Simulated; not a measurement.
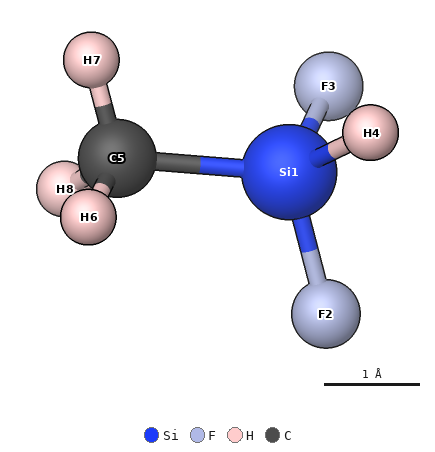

*The input geometry (ball-and-stick view, seen at a tilt; atoms are numbered from 1 in the order of the input).*

Bond lengths as drawn: C–H 1.09 Å, C–Si 1.84 Å, F–Si 1.59 to 1.60 Å and H–Si 1.48 Å.

CH4F2Si: geometry relaxation

- system: CH4F2Si
- method: RKS PBE0-D4/def2-TZVP

Figures and captions count atoms from 1; the log counts them from 0 in places.

### What the program printed
```
Functional definition: PBE0
  name "PBE0"
  cite "Adamo & Barone, J. Chem. Phys. 110, 6158 (1999) doi:10.1063/1.478522"
  cite "Perdew, Burke & Ernzerhof, Phys. Rev. Lett. 77, 3865 (1996) doi:10.1103/PhysRevLett.77.3865"
  parent pbe
  parameter a = 0.25
  parameter kappa = 0.804
  parameter beta = 0.06672455060314922
  exchange = (1 - a)*pbe_x(kappa = kappa, mu = beta*pi^2/3) + a*exact_x
  correlation = pbe_c(beta = beta)
936 factors; their error is unknown
mean field evaluation 1: about -14404.4168 eV, gradient 6.0e1 eV
mean field evaluation 2: about -14401.5855 eV, gradient 7.3e1 eV
mean field evaluation 4: about -14410.8668 eV, gradient 2.7e0 eV
mean field evaluation 8: about -14410.8809 eV, gradient 5.3e-2 eV
mean field evaluation 16: about -14410.9316 eV, gradient 3.5e-5 eV
mean field -14410.93156625 eV, -529.5919669794 hartree, gradient 3.5e-5 eV, S^2 0.000000; 0 other end points of the search recorded, 0 dependent functions left out
the calculation of the forces begins
reference -14410.93159169 eV, -529.5919679144 hartree; 21, 21 occupied and 133, 133 virtual orbitals, 936 factors
relax step   1: F+E_penalty+E_count = -14411.03537068 eV  Δ(F+E_penalty+E_count) = +0.000e0 eV  max|allowed force component| = 4.548e-1 eV/Å  Δτ_max = 0.0000 Å  (26 SCF iters, accepted)
these checks for a lower state are left out or cut short: starts, cluster_reference, orbital_swaps, neighbouring_geometries, increment
936 factors; their error is unknown
mean field -14410.93467949 eV, -529.5920813890 hartree, gradient 2.4e-5 eV, S^2 0.000000; 0 other end points of the search recorded, 0 dependent functions left out
the calculation of the forces begins
reference -14410.93470493 eV, -529.5920823238 hartree; 21, 21 occupied and 133, 133 virtual orbitals, 936 factors
relax step   2: F+E_penalty+E_count = -14411.03851057 eV  Δ(F+E_penalty+E_count) = -3.140e-3 eV  max|allowed force component| = 2.651e-1 eV/Å  Δτ_max = 0.0086 Å  (30 SCF iters, accepted)
these checks for a lower state are left out or cut short: starts, cluster_reference, orbital_swaps, neighbouring_geometries, increment
936 factors; their error is unknown
mean field -14410.93612514 eV, -529.5921345155 hartree, gradient 2.4e-5 eV, S^2 0.000000; 0 other end points of the search recorded, 0 dependent functions left out
the calculation of the forces begins
reference -14410.93615058 eV, -529.5921354503 hartree; 21, 21 occupied and 133, 133 virtual orbitals, 936 factors
relax step   3: F+E_penalty+E_count = -14411.03999759 eV  Δ(F+E_penalty+E_count) = -1.487e-3 eV  max|allowed force component| = 5.085e-2 eV/Å  Δτ_max = 0.0058 Å  (29 SCF iters, accepted)
these checks for a lower state are left out or cut short: starts, cluster_reference, orbital_swaps, neighbouring_geometries, increment
936 factors; their error is unknown
mean field evaluation 32: about -14410.8853 eV, gradient 3.5e-1 eV
mean field -14410.93624026 eV, -529.5921387460 hartree, gradient 2.4e-5 eV, S^2 0.000000; 0 other end points of the search recorded, 0 dependent functions left out
the calculation of the forces begins
reference -14410.93626569 eV, -529.5921396807 hartree; 21, 21 occupied and 133, 133 virtual orbitals, 936 factors
relax step   4: F+E_penalty+E_count = -14411.04010276 eV  Δ(F+E_penalty+E_count) = -1.052e-4 eV  max|allowed force component| = 6.942e-3 eV/Å  Δτ_max = 0.0041 Å  (29 SCF iters, accepted)
these checks for a lower state are left out or cut short: starts, cluster_reference, orbital_swaps, neighbouring_geometries, increment
936 factors; their error is unknown
mean field -14410.93624735 eV, -529.5921390067 hartree, gradient 7.5e-6 eV, S^2 0.000000; 0 other end points of the search recorded, 0 dependent functions left out
the calculation of the forces begins
reference -14410.93627278 eV, -529.5921399414 hartree; 21, 21 occupied and 133, 133 virtual orbitals, 936 factors
relax step   5: F+E_penalty+E_count = -14411.04011036 eV  Δ(F+E_penalty+E_count) = -7.607e-6 eV  max|allowed force component| = 7.529e-4 eV/Å  Δτ_max = 0.0021 Å  (22 SCF iters, accepted)
```

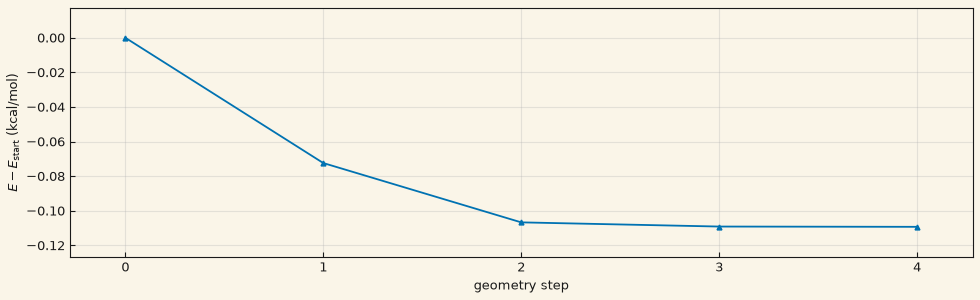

*Progress of the relaxation, step by step (the first geometry is step 0 here and step 1 in the log).*

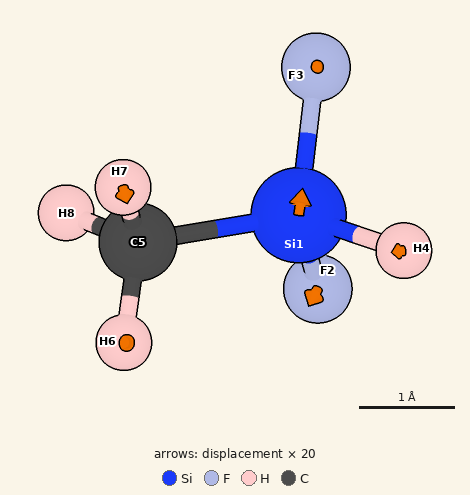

*The starting structure with the displacements as orange arrows, magnified 20 times (ball-and-stick view, seen at a tilt). The two geometries are laid on each other by the best rigid fit.*

Si1 moves most after the best rigid fit: 0.015 Å. Largest moves by element: Si 0.015 Å, F 0.013 Å, H 0.011 Å, C 0.002 Å. Distances before and after: Si1–F3 1.604 → 1.591 Å. Over 4 geometry steps the energy falls by 0.11 kcal/mol. The largest force component goes from 0.45 to 0.00075 eV/Å. (Atoms are counted from 1 in the order of the input.)

```
936 factors; their error is unknown
mean field -14410.93624735 eV, -529.5921390067 hartree, gradient 1.0e-5 eV, S^2 0.000000; 1 other end points of the search recorded, 0 dependent functions left out
the calculation of the forces begins
reference -14410.93627278 eV, -529.5921399414 hartree; 21, 21 occupied and 133, 133 virtual orbitals, 936 factors
Total energy: -14411.04013580 eV, -529.5959568367 hartree
Atom 0 at    -0.585997    -0.094360    -0.992197 Å, force    -0.000439     0.000514    -0.000661 eV/Å
Atom 1 at    -1.675840    -1.206238    -1.318252 Å, force    -0.000356    -0.000039    -0.000186 eV/Å
Atom 2 at    -1.304295     1.003357    -0.092525 Å, force    -0.000449     0.000082     0.000037 eV/Å
Atom 3 at    -0.209490     0.549562    -2.267110 Å, force     0.000109     0.000055     0.000010 eV/Å
Atom 4 at     0.812150    -0.845482    -0.061915 Å, force    -0.000581    -0.000010    -0.000149 eV/Å
Atom 5 at     1.301072    -1.617377    -0.661074 Å, force     0.000234    -0.000739    -0.000072 eV/Å
Atom 6 at     1.556338    -0.086544     0.191149 Å, force     0.000753     0.000399     0.000415 eV/Å
Atom 7 at     0.458167    -1.302541     0.865097 Å, force     0.000730    -0.000262     0.000606 eV/Å
Dipole moment:     0.438735    -0.080286     0.011738 e Å
```

### Trajectory as extended XYZ (Å, eV, eV/Å), 5 frames, from step=1 to step=5
```
8
Properties=species:S:1:pos:R:3:forces:R:3 step=1 energy=-14411.03537
Si   -0.5790   -0.1051   -1.0003   -0.3011   0.4548   0.2988
F    -1.6862   -1.1997   -1.3145    0.0073  -0.0911  -0.0381
F    -1.2986    1.0043   -0.0928    0.1938  -0.2579  -0.2088
H    -0.2161    0.5519   -2.2709    0.0405  -0.0379  -0.0316
C     0.8137   -0.8469   -0.0619    0.0510  -0.0559   0.0021
H     1.3100   -1.6152   -0.6599    0.0243  -0.0045   0.0209
H     1.5503   -0.0835    0.1998    0.0029   0.0026  -0.0287
H     0.4580   -1.3055    0.8636   -0.0185  -0.0102  -0.0144
8
Properties=species:S:1:pos:R:3:forces:R:3 step=2 energy=-14411.03851
Si   -0.5832   -0.0996   -0.9956   -0.1629   0.2651   0.1675
F    -1.6835   -1.2009   -1.3142   -0.0055  -0.0543  -0.0235
F    -1.3030    1.0052   -0.0905    0.1402  -0.1766  -0.1493
H    -0.2091    0.5471   -2.2692    0.0050  -0.0082  -0.0102
C     0.8132   -0.8467   -0.0637    0.0203  -0.0281   0.0171
H     1.3105   -1.6157   -0.6599   -0.0027   0.0050   0.0013
H     1.5507   -0.0832    0.1950    0.0047   0.0010  -0.0047
H     0.4565   -1.3056    0.8613    0.0009  -0.0039   0.0017
8
Properties=species:S:1:pos:R:3:forces:R:3 step=3 energy=-14411.04000
Si   -0.5856   -0.0950   -0.9931    0.0044  -0.0384  -0.0203
F    -1.6805   -1.2033   -1.3155    0.0125  -0.0056  -0.0079
F    -1.3011    1.0021   -0.0935   -0.0222   0.0508   0.0323
H    -0.2091    0.5475   -2.2688    0.0004  -0.0029  -0.0001
C     0.8121   -0.8460   -0.0622    0.0027  -0.0011   0.0006
H     1.3057   -1.6148   -0.6612    0.0005  -0.0030  -0.0023
H     1.5527   -0.0844    0.1939    0.0017  -0.0021   0.0009
H     0.4578   -1.3058    0.8634    0.0001   0.0023  -0.0032
8
Properties=species:S:1:pos:R:3:forces:R:3 step=4 energy=-14411.04010
Si   -0.5861   -0.0946   -0.9921    0.0018   0.0043  -0.0069
F    -1.6773   -1.2052   -1.3173    0.0004  -0.0058  -0.0026
F    -1.3043    1.0036   -0.0931    0.0014   0.0046   0.0034
H    -0.2089    0.5487   -2.2676   -0.0019  -0.0031   0.0056
C     0.8122   -0.8457   -0.0619   -0.0004   0.0006  -0.0005
H     1.3025   -1.6165   -0.6615   -0.0015   0.0002   0.0003
H     1.5555   -0.0861    0.1921    0.0001   0.0000  -0.0001
H     0.4585   -1.3038    0.8646    0.0001  -0.0007   0.0008
8
Properties=species:S:1:pos:R:3:forces:R:3 step=5 energy=-14411.04011
Si   -0.5860   -0.0944   -0.9922   -0.0004   0.0005  -0.0007
F    -1.6758   -1.2062   -1.3183   -0.0004   0.0000  -0.0002
F    -1.3043    1.0034   -0.0925   -0.0004   0.0001   0.0000
H    -0.2095    0.5496   -2.2671    0.0001   0.0001   0.0000
C     0.8122   -0.8455   -0.0619   -0.0006   0.0000  -0.0001
H     1.3011   -1.6174   -0.6611    0.0002  -0.0007  -0.0001
H     1.5563   -0.0865    0.1911    0.0008   0.0004   0.0004
H     0.4582   -1.3025    0.8651    0.0007  -0.0003   0.0006
```

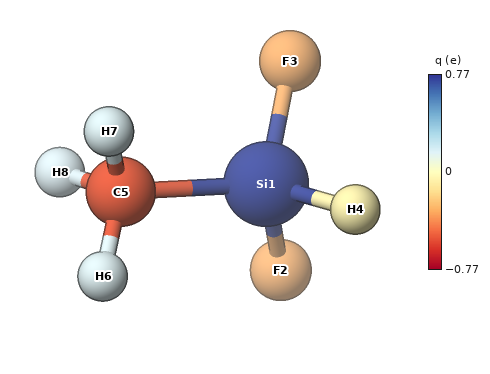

*Mulliken charges, as the colour of each atom (ball-and-stick view, seen at a tilt; atoms are numbered from 1 in the order of the input; Mulliken charges depend strongly on the basis).*

By element: Si +0.73, F −0.31, H −0.05 to +0.15 and C −0.51 e.

The run was set up as follows.

### Input
```yaml
crystal:
  periodic: [false, false, false]
  atoms:
    - {symbol: Si, position_ang: [-0.578999, -0.105124, -1.000342]}
    - {symbol: F, position_ang: [-1.686242, -1.199662, -1.314452]}
    - {symbol: F, position_ang: [-1.298602, 1.004339, -0.092840]}
    - {symbol: H, position_ang: [-0.216062, 0.551882, -2.270867]}
    - {symbol: C, position_ang: [0.813719, -0.846918, -0.061929]}
    - {symbol: H, position_ang: [1.310012, -1.615153, -0.659859]}
    - {symbol: H, position_ang: [1.550289, -0.083453, 0.199825]}
    - {symbol: H, position_ang: [0.457990, -1.305532, 0.863638]}
basis:
  gaussian: {orbitals: def2-TZVP}
hamiltonian: {xc: pbe0, dispersion: d4}
relax: {f_tol: 0.005, max_steps: 200}
```

Command:
```bash
dft run in.yaml --threads 8 --pin off --events-out ev --progress --plain --max-ram 19148MiB
```

### Key numbers

| quantity | value |
| --- | --- |
| outcome | converged |
| total energy | −14411.0401 eV |
| mean-field energy | −14410.9363 eV |
| dispersion energy | −0.1039 eV |
| SCF solution under orbital rotations | stable |
| largest force (length of the vector) at the end | 0.001 eV/Å |
| dipole moment | 2.14 D |
| hardware | 8 threads of Intel Xeon, 31 GiB of memory available, shared host |
| wall time | 2.7 s (CPU time 16 s) |
| peak memory | 0.54 GiB |
